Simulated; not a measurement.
# Single-point calculation of Ni

Ni (P-1, 1 atom in the cell), computed with DFT, PBE, plane waves, PAW, spin-polarised.

The structure derives from an entry of the Crystallography Open Database. Figures and captions count atoms from 1; the log counts them from 0 in places.

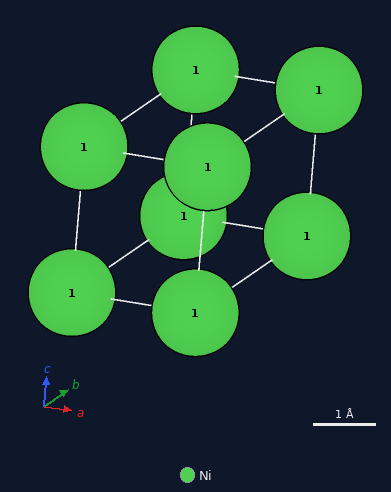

**Figure 1.** The structure (spheres-only view of the cell of the calculation, set on other vectors, seen at an oblique angle; atoms are numbered from 1 in the order of the input).

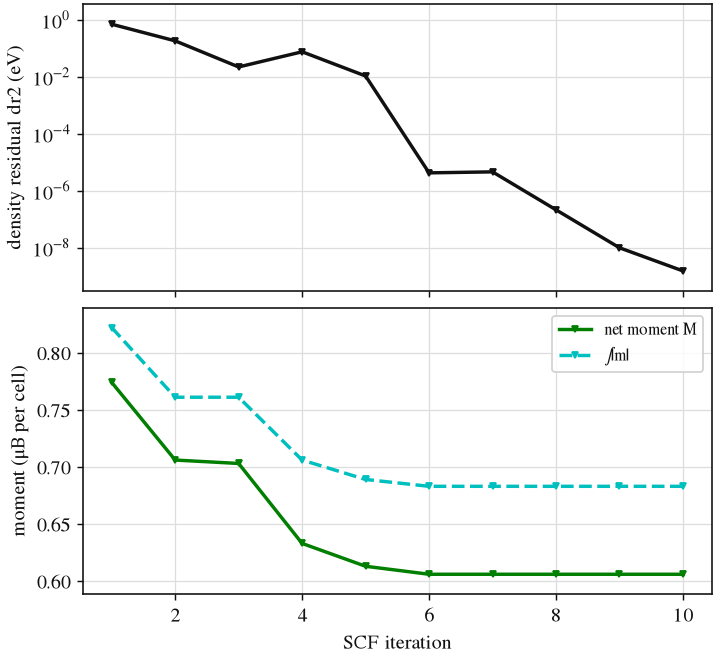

**Figure 2.** Convergence of the self-consistent field: density residual dr2 and magnetic moment against the SCF iteration. The residual comes down, with one marked jump up, by a factor of about 3, at step 4. The net moment goes from 0.8 to 0.6 μB per cell.

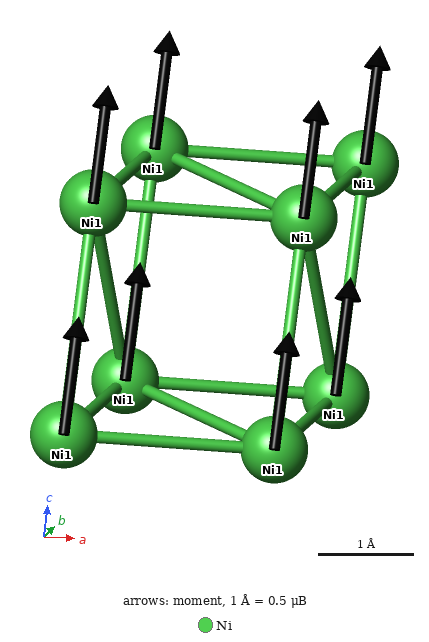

**Figure 3.** Magnetic moments of the sites as black arrows (ball-and-stick view of the cell of the calculation, set on other vectors, seen slightly off an axis; atoms are numbered from 1 in the order of the input); small moments hardly show. The run is collinear, so the axis drawn is arbitrary. Site moments: Ni1 (0.64 μB). They are counted near the atoms and needn't add up to the moment of the cell.

The input that produced these results follows, with the program's output.

### The input
```yaml
crystal:
  lattice:
    - [0.1417411129, 1.6816542774, 1.5385556193]
    - [1.8576845626, 0.0994255544, 1.5808711777]
    - [2.0762632625, 1.9425485357, -0.1191531454]
  atoms:
    - { symbol: Ni, position: [0.0, 0.0, 0.0], spin: 0.75 }
basis:
  ecutwfc: 420
kpoints:
  mp_grid: { grid: [16, 16, 16] }
hamiltonian:
  xc: pbe
scf:
  occupations: { method: gaussian, width: 0.15 }
  lower_state_search: light
  mixing: { preconditioner: ldos }
output:
  forces: true
  eigenvalues: true
  stress: true
magnetization:
  spin_polarized: true
```

Command:
```bash
dft run input.yaml --threads 1 --pin off --max-ram 2560MiB --backend cpu --events-out ev --progress --plain --runs-dir out
```

### The program's output
```
Engine: dft, aarch64-unknown-linux-gnu
Pseudopotentials: kind: paw
Pseudopotential: Ni, paw, valence charge 18, recommended cutoff 420 eV (normal), Ni.paw
Functional definition: PBE
  parameter kappa = 0.804
  parameter beta = 0.06672455060314922
  exchange = pbe_x(kappa = kappa, mu = beta*pi^2/3)
  correlation = pbe_c(beta = beta)
Crystal: 1 atoms, lattice volume = 10.689 Å³
Basis set: ecut = 420 eV, 205 PW (Γ), exchange–correlation on 32×36×40 points (8 copies of the dense FFT grid, shifted against one another)
Bands: 14, of which v1, the nominal top of the filled ones, is band 9 counted from 1 (8 counted from 0)
Symmetry: 2 space group operations
Space group: P-1 (ITA 2), of the structure as read, at distance tolerance 2.2e-5 Å
Magnetic group: BNS 2.4 (UNI 4), of the structure as read, at distance tolerance 2.2e-5 Å
k-points: 2052 of 4096
Non-local potential: Ni, projectors of the file, l = 0: 3, l = 1: 2, l = 2: 3, l = 3: 1
PAW form: soft (Blöchl's): semilocal exchange-correlation on the pseudo side does not see the compensation charge
PAW one-centre angular grid: Ni, 590 points (default); XC on 64 Gauss nodes
Initial density: superposition of atomic densities (chi_scale 0.1, normalization cell)
Starting moments: Σ|m| = 0.75 μB on 1 of 1 site
Initial wavefunctions: pseudopotential atomic-orbital guess
Functional: x = pbe(κ = 0.804, μ = 0.2195149727645171), c = pbe(β = 0.06672455060314922)
spin=Collinear: LDOS preconditioning applied to the charge; magnetization (m = ρ↑ − ρ↓) channel mixes plain (no charge-response kernel on spin).
SCF iter   1: F=—  HF=-5838.670693 eV  |F-HF|=—  |Δ(HF+E_count)|=         —  Δρ=7.96e-2 (↑2.91e-2 ↓7.96e-2)  dr2=7.02e-1  dr2_m=6.83e-2  M=0.774 μB ∫|m|=0.822 μB  β_m=0.30  ethr=3.10e-3  ⟨swp⟩=5.0  Hψ=301456  notcnv=0
Mixer restart at iter 1: flushing history
SCF iter   2: F=—  HF=-5838.582319 eV  |F-HF|=—  |Δ(HF+E_count)|=   8.84e-2  Δρ=3.97e-2 (↑3.97e-2 ↓2.55e-2)  dr2=1.83e-1  dr2_m=1.17e-2  M=0.706 μB ∫|m|=0.761 μB  β_m=0.26  ethr=3.10e-3  ⟨swp⟩=2.4  Hψ=113297  notcnv=0  defer=2213
SCF iter   3: F=—  HF=-5838.821270 eV  |F-HF|=—  |Δ(HF+E_count)|=   2.39e-1  Δρ=1.83e-2 (↑1.83e-2 ↓1.35e-2)  dr2=2.22e-2  dr2_m=8.21e-3  M=0.703 μB ∫|m|=0.761 μB  β_m=0.63  ethr=1.02e-3  ⟨swp⟩=2.5  Hψ=96228  notcnv=0  defer=2178
SCF iter   4: F=—  HF=-5839.442231 eV  |F-HF|=—  |Δ(HF+E_count)|=   6.21e-1  Δρ=2.40e-2 (↑1.20e-2 ↓2.40e-2)  dr2=7.57e-2  dr2_m=4.93e-3  M=0.633 μB ∫|m|=0.706 μB  β_m=0.82  ethr=1.23e-4  ⟨swp⟩=2.1  Hψ=109507  notcnv=0  defer=2223
SCF iter   5: F=—  HF=-5839.514089 eV  |F-HF|=—  |Δ(HF+E_count)|=   7.19e-2  Δρ=8.78e-3 (↑4.53e-3 ↓8.78e-3)  dr2=1.07e-2  dr2_m=6.27e-4  M=0.613 μB ∫|m|=0.689 μB  β_m=0.91  ethr=1.23e-4  ⟨swp⟩=2.4  Hψ=118174  notcnv=0  defer=2355
SCF iter   6: F=—  HF=-5839.518597 eV  |F-HF|=—  |Δ(HF+E_count)|=   4.51e-3  Δρ=3.29e-4 (↑1.86e-4 ↓3.29e-4)  dr2=4.26e-6  dr2_m=4.69e-6  M=0.606 μB ∫|m|=0.683 μB  β_m=0.95  ethr=5.93e-5  ⟨swp⟩=1.9  Hψ=82895  notcnv=0  defer=2422
SCF iter   7: F=—  HF=-5839.518597 eV  |F-HF|=—  |Δ(HF+E_count)|=   4.81e-7  Δρ=1.57e-4 (↑1.21e-4 ↓1.57e-4)  dr2=4.62e-6  dr2_m=1.75e-7  M=0.606 μB ∫|m|=0.683 μB  β_m=0.88  ethr=2.37e-8  ⟨swp⟩=2.2  Hψ=99056  notcnv=0  defer=2422
SCF iter   8: F=—  HF=-5839.518597 eV  |F-HF|=—  |Δ(HF+E_count)|=   1.46e-7  Δρ=3.47e-5 (↑3.47e-5 ↓3.10e-5)  dr2=2.15e-7  dr2_m=2.25e-8  M=0.606 μB ∫|m|=0.683 μB  β_m=0.94  ethr=2.37e-8  ⟨swp⟩=1.2  Hψ=62306  notcnv=0  defer=2422
SCF iter   9: F=—  HF=-5839.518597 eV  |F-HF|=—  |Δ(HF+E_count)|=   2.48e-8  Δρ=1.25e-5 (↑2.19e-6 ↓1.25e-5)  dr2=1.00e-8  dr2_m=3.35e-9  M=0.606 μB ∫|m|=0.683 μB  β_m=0.97  ethr=1.20e-9  ⟨swp⟩=2.3  Hψ=76955  notcnv=0  defer=2422
SCF iter  10: F=-5839.518597 eV  HF=-5839.518597 eV  |F-HF|=1.29e-9  |Δ(HF+E_count)|=  5.75e-10  Δρ=3.79e-6 (↑1.42e-6 ↓3.79e-6)  dr2=1.54e-9  dr2_m=1.58e-10  M=0.606 μB ∫|m|=0.683 μB  ethr=5.56e-11  ⟨swp⟩=4.7  Hψ=208503  notcnv=0
SCF 1 converged in 10 iterations: F = -5839.518597 eV  dr2 = 1.54e-9
  greatest PAW one-centre occupation: 1.001 electrons in one spin orbital (limit 2), on the Ni atom at site 0 (counted from 0), in its partial waves of l = 1
SCF converged after 10 iterations
Magnetization: 0.6062 μB (9.3031 up, 8.6969 down)
Absolute magnetization: 0.6839 μB (∫|ρ↑−ρ↓|, with the PAW one-centre terms)
Spin contamination: 0.0064 ħ² per cell (⟨S²⟩ above its minimum at these occupations)
Per-site moments (μB) at R_I (Å): [(0.6425457514778196, 0.9420189666440592)]
Free energy (F): -5839.518597 eV
Harris-Foulkes:  -5839.518597 eV  (|F-HF|=1.29e-9)
Internal energy: -5839.502652 eV  (E = F + TS)
E sigma→0 (E₀):  -5839.510624 eV
Entropy (-TS):   -0.015946 eV (-15.946 meV/atom)
Fermi energy:    18.519668 eV
--- Per-component energies (eV) ---
  E_band       = -277.676013
  E_kinetic    = 283.250853
  E_local      = -3437.854333  (includes V_loc(G=0)·N_el)
  E_nonlocal   = 636.047254
  E_hartree    = 1438.086879
  E_xc         = -85.084857
  E_vxc        = -109.736436  (∫ρ·V_xc dr)
  E_paw        = -1629.949806  (= ΣΔE_a)
  E_vpaw       = -525.560605  (= ΣTr[D̂ρ^β])
  E_aug_tail   = 0.000536  (compensation charges beyond the density's cutoff)
  E_ewald      = -3043.999176
  E_smearing   = -0.015946  (= −TS)
  E_closure    = 0.000000  (closes the sum)
  Σ components = -5839.518597   (vs F -5839.518597, Δ=0.00e0)
--- Forces (eV/Å), atoms counted from 1 ---
  atom   1  Ni     0.00000000     0.00000000     0.00000000
  max |Σ_I F_I| component: 0.00e0 eV/Å
--- Stress (GPa, compression-positive) ---
        4.937331     -15.906900       6.909329
      -15.906900      21.879899      18.822747
        6.909330      18.822748       9.521495
  P = ⅓ Tr σ = 12.1129 GPa (121.129 kbar)
--- Band table (eV; the first three rows and the last of 4104) ---
  k-point 0 ↑: bands = ["-85.0890", "-45.4373", "-45.2932", "-45.2252", "9.3588", "15.2245", "15.9210", "16.6529", "17.1647", "17.9666", "38.7522", "44.0593", "44.0680", "48.7910"]
  k-point 1 ↑: bands = ["-85.0883", "-45.4382", "-45.2938", "-45.2304", "9.4825", "15.2287", "15.9045", "16.6547", "17.1931", "17.9555", "37.3241", "44.0382", "45.5628", "48.5334"]
  k-point 2 ↑: bands = ["-85.0863", "-45.4407", "-45.2966", "-45.2442", "9.8469", "15.2398", "15.8624", "16.6555", "17.2795", "17.9259", "34.7276", "44.1567", "47.4189", "48.4524"]
  k-point 2051 ↓: bands = ["-84.2351", "-44.8583", "-44.6527", "-44.4609", "13.9944", "16.5701", "17.2496", "17.8418", "18.0399", "19.0400", "24.7608", "41.6087", "44.2372", "45.3434"]
```

### Key numbers

| quantity | value |
| --- | --- |
| outcome | converged |
| space group (tolerance 0.01 Å) | P-1 (2) |
| electrons treated | 18 |
| free energy | −5839.5186 eV |
| Fermi energy | 18.520 eV |
| gap on the k-point mesh | none (metallic) |
| net moment of the cell | 0.61 μB |
| integrated absolute moment | 0.68 μB |
| pressure | 12.11 GPa |
| largest force (length of the vector) | under 0.001 eV/Å |
| hardware | 1 thread of Arm Neoverse V2, 128 GiB of memory available, shared host |
| wall time | 54 s |
| peak memory | 0.83 GiB |

### Notes

Settings chosen away from the usual ones: scf.lower_state_search set to light; scf.mixing.preconditioner set to ldos.
